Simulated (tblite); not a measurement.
# C2H3N (isocyanomethane): GFN2-xTB

Aim: the electronic atomisation energy of C2H3N (isocyanomethane) at GFN2-xTB, from 4 runs. 

Program for the calculation: tblite 0.8.0.

18 further runs of the same task are left out: 18 set aside as unsound or not needed.

**Experimental background.**

From NIST CCCBDB, for the gas: dipole moment 3.85 D.

The runs below are set against these values where they give the same quantity.

### 1 The structure to begin with

The species is C2H3N (6 atoms), meant as a singlet with charge 0. As SMILES, `[C-]#[N+]C`. Geometry: relaxed at PBE0-D4/def2-TZVP.

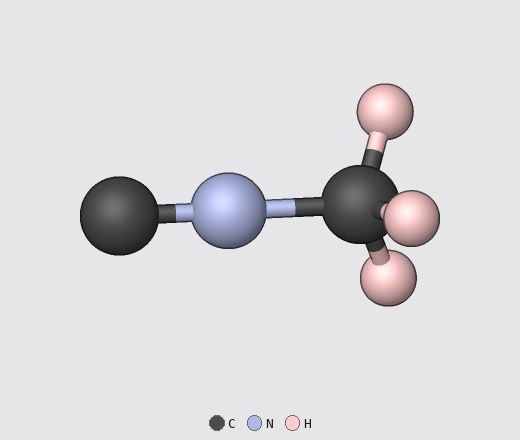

Viewed from a chosen angle; carbon dark grey, nitrogen light blue, hydrogen pink.

### 2 Energy and gradient at GFN2-xTB

The input, calc.py:

```python
# GFN2-xTB energy and gradient
import json
import numpy as np
from tblite.interface import Calculator

symbols = ["C", "N", "C", "H", "H", "H"]
numbers = np.array([6, 7, 6, 1, 1, 1])
positions = np.array([
    [0.799440, -1.723200, 0.884040],
    [0.355210, -0.765800, 0.392860],
    [-0.182520, 0.393390, -0.201820],
    [-1.130780, 0.156250, -0.686030],
    [0.510850, 0.783150, -0.948300],
    [-0.352210, 1.156210, 0.559240],
]) / 0.5291772  # angstrom to bohr

tb = Calculator("GFN2-xTB", numbers, positions, charge=0, uhf=0)
tb.set("accuracy", 0.1)
tb.add("spin-polarization", 1.0)
sp = tb.singlepoint()

print(f"Total energy: {sp.get('energy') * 2625.4996:.8f} kJ/mol")
eps = np.atleast_2d(sp.get("orbital-energies")) * 27.211386
occ = np.atleast_2d(sp.get("orbital-occupations"))
filled = occ.sum(axis=0) if eps.shape[0] == 1 else occ[0]
homo = np.nonzero(filled > 0.5)[0].max()
print("  MO   occupation   energy/eV")
for i in range(max(0, homo - 4), min(eps.shape[1], homo + 5)):
    print(f"{i + 1:4d} {filled[i]:10.4f} {eps[0, i]:12.4f}")
mu = sp.get("dipole") * 2.541746
print(f"|mu|: {np.linalg.norm(mu):.4f} D, components " + " ".join(f"{c:.4f}" for c in mu))
q = sp.get("charges")
g = sp.get("gradient")
print("atom     charge      dE/dx        dE/dy        dE/dz   (Eh/bohr)")
for i, s in enumerate(symbols):
    print(f"{s:<2}{i + 1:<3} {q[i]:9.4f} {g[i, 0]:12.7f} {g[i, 1]:12.7f} {g[i, 2]:12.7f}")
print(f"gradient norm {np.linalg.norm(g):.6f} Eh/bohr")
out = {k: np.asarray(sp.get(k)).tolist() for k in ("energy", "gradient", "charges", "dipole", "orbital-energies", "orbital-occupations")}
out.update(symbols=symbols, positions=(positions * 0.529177210903).tolist())
json.dump(out, open("results.json", "w"))
```

Command:

```bash
$ python calc.py
```

Output:

```text
------------------------------------------------------------
  cycle        total energy    energy error   density error
------------------------------------------------------------
      1     -8.637007864291  -8.7919352E+00   1.6182720E-01
      2     -8.641268872264  -4.2610080E-03   1.0671832E-01
      3     -8.577881608412   6.3387264E-02   7.1107405E-02
      4     -8.650187599689  -7.2305991E-02   1.3412220E-02
      5     -8.650403180463  -2.1558077E-04   7.1029268E-03
      6     -8.650621606433  -2.1842597E-04   1.8944504E-03
      7     -8.650635152335  -1.3545902E-05   2.7626967E-04
      8     -8.650635189247  -3.6911667E-08   1.1710749E-04
      9     -8.650635212748  -2.3501361E-08   9.8549217E-06
     10     -8.650635213008  -2.5980107E-10   3.4971118E-06
     11     -8.650635213025  -1.6477486E-11   1.5378462E-06
------------------------------------------------------------

 total:                                   0.003 sec
Total energy: -22712.23929154 kJ/mol
  MO   occupation   energy/eV
   4     1.0000     -14.6210
   5     1.0000     -14.6210
   6     1.0000     -12.4113
   7     1.0000     -12.4113
   8     1.0000     -11.4659
   9     0.0000      -5.5997
  10     0.0000      -5.5997
  11     0.0000       1.2520
  12     0.0000       3.7403
|mu|: 3.3878 D, components -1.2926 2.7862 -1.4294
atom     charge      dE/dx        dE/dy        dE/dz   (Eh/bohr)
C 1     -0.1526    0.0026262   -0.0056546    0.0029015
N 2     -0.0018    0.0014910   -0.0032173    0.0016500
C 3     -0.0391   -0.0023348    0.0050159   -0.0025737
H 4      0.0645   -0.0000971    0.0016209   -0.0004584
H 5      0.0645   -0.0011088    0.0012318   -0.0002948
H 6      0.0645   -0.0005764    0.0010032   -0.0012245
gradient norm 0.010409 Eh/bohr
```

Run time: 0.24 s. Hardware: 1 thread of Arm Neoverse N1, shared host.

### 3 The C atom: the energy at GFN2-xTB

The input, script.py:

```python
import json
import numpy as np
from tblite.interface import Calculator

symbols = ["C"]
numbers = np.array([6])
positions = np.array([
    [0.000000, 0.000000, 0.000000],
]) / 0.52917721

calculator = Calculator("GFN2-xTB", numbers, positions, charge=0, uhf=2)
calculator.set("accuracy", 0.1)
calculator.add("spin-polarization", 1.0)
wfn = calculator.singlepoint()

print(f"total energy: {wfn.get('energy') * 627.5095:.8f} kcal/mol")
eps = np.atleast_2d(wfn.get("orbital-energies")) * 27.211386
occ = np.atleast_2d(wfn.get("orbital-occupations"))
filled = occ.sum(axis=0) if eps.shape[0] == 1 else occ[0]
homo = np.nonzero(filled > 0.5)[0].max()
print("  MO   occupation   energy/eV")
for i in range(max(0, homo - 4), min(eps.shape[1], homo + 5)):
    print(f"{i + 1:4d} {filled[i]:10.4f} {eps[0, i]:12.4f}")
mu = wfn.get("dipole") * 2.541746
print(f"Dipole moment: {np.linalg.norm(mu):.4f} D, components " + " ".join(f"{c:.4f}" for c in mu))
q = wfn.get("charges")
print("Charges:", " ".join(f"{s}{i + 1}={c:+.4f}" for i, (s, c) in enumerate(zip(symbols, q))))
out = {k: np.asarray(wfn.get(k)).tolist() for k in ("energy", "gradient", "charges", "dipole", "orbital-energies", "orbital-occupations")}
out.update(symbols=symbols, positions=(positions * 0.529177210903).tolist())
json.dump(out, open("results.json", "w"))
```

Run the same way, it converges to -1.83865 Eh (log not shown).

### 4 The H atom: the energy at GFN2-xTB

The input, job.py:

```python
"""GFN2-xTB single point"""
import json
import numpy as np
from tblite.interface import Calculator

symbols = ["H"]
numbers = np.array([1])
positions = np.array([  # bohr
    [0.000000, 0.000000, 0.000000],
])

calculator = Calculator("GFN2-xTB", numbers, positions, charge=0, uhf=1)
calculator.set("verbosity", 0)
calculator.set("accuracy", 0.1)
calculator.add("spin-polarization", 1.0)
res = calculator.singlepoint()

print(f"total energy: {res.get('energy') * 27.211386:.8f} eV")
eps = np.atleast_2d(res.get("orbital-energies")) * 27.211386
occ = np.atleast_2d(res.get("orbital-occupations"))
filled = occ.sum(axis=0) if eps.shape[0] == 1 else occ[0]
homo = np.nonzero(filled > 0.5)[0].max()
print(f"HOMO {eps[0, homo]:.4f} eV")
if homo + 1 < eps.shape[1]:
    print(f"LUMO {eps[0, homo + 1]:.4f} eV, gap {eps[0, homo + 1] - eps[0, homo]:.4f} eV")
mu = res.get("dipole") * 2.541746
print(f"Dipole moment: {np.linalg.norm(mu):.4f} D, components " + " ".join(f"{c:.4f}" for c in mu))
q = res.get("charges")
print("Charges:", " ".join(f"{s}{i + 1}={c:+.4f}" for i, (s, c) in enumerate(zip(symbols, q))))
out = {k: np.asarray(res.get(k)).tolist() for k in ("energy", "gradient", "charges", "dipole", "orbital-energies", "orbital-occupations")}
out.update(symbols=symbols, positions=(positions * 0.529177210903).tolist())
json.dump(out, open("results.json", "w"))
```

Run the same way, it converges to -0.42930 Eh (log not shown).

### 5 The N atom: a single-point energy at GFN2-xTB

The input, calc.py:

```python
import json
import numpy as np
from ase import Atom, Atoms
from tblite.ase import TBLite
from ase.units import Hartree
from ase.units import Debye

mol = Atoms([
    Atom("N", (0.000000, 0.000000, 0.000000)),
])
start = mol.get_positions()

mol.calc = TBLite(
    method="GFN2-xTB",
    charge=0,
    multiplicity=4,
    accuracy=0.1,
    spin_polarization=1.0,
    verbosity=0,
)
print(f"Energy: {mol.get_potential_energy() / Hartree:.6f} Eh")
print(f"Dipole: {np.linalg.norm(mol.get_dipole_moment()) / Debye:.4f} D")
print("Charges:", np.round(mol.get_charges(), 4))
json.dump(dict(energy=mol.get_potential_energy(), forces=mol.get_forces().tolist(), dipole=mol.get_dipole_moment().tolist(), charges=mol.get_charges().tolist(),
               symbols=mol.get_chemical_symbols(), start=start.tolist(), final=mol.positions.tolist()), open("results.json", "w"))
```

Run the same way, it converges to -2.72035 Eh (log not shown).

### 6 Results

At GFN2-xTB:

| quantity | value |
| --- | --- |
| molecule: total energy | -8.65064 Eh |
| molecule: dipole moment | 3.39 D |
| molecule: HOMO energy | -11.47 eV |
| molecule: LUMO energy | -5.60 eV |
| molecule: HOMO–LUMO gap | 5.87 eV |
| molecule: largest force on an atom | 0.354 eV/Å |
| C atom: total energy | -1.83865 Eh |
| C atom: dipole moment | 0.00 D |
| C atom: HOMO energy (as the program lists it) | -14.11 eV |
| C atom: largest force on an atom | 0.000 eV/Å |
| H atom: total energy | -0.42930 Eh |
| H atom: dipole moment | 0.00 D |
| H atom: HOMO energy (as the program lists it) | -12.66 eV |
| H atom: largest force on an atom | 0.000 eV/Å |
| N atom: total energy | -2.72035 Eh |
| N atom: dipole moment | 0.00 D |
| N atom: largest force on an atom | 0.000 eV/Å |
| electronic atomisation energy | 26.262 eV |

What this shows: Taking the molecule apart into free atoms costs 26.26 eV (2534 kJ/mol), before zero-point energy and without spin-orbit coupling. The largest force (molecule) is 0.35 eV/Å: the shape isn't a stationary point for this species at this level. Tight-binding and semi-empirical models aren't fitted to free atoms, so this value can be far from the true one. Mulliken charges (molecule) run from -0.15 on C1 to +0.06 on H4. Experiment gives 3.85 D for the dipole moment (NIST CCCBDB), so the computed value is 0.46 D (12 %) too low.
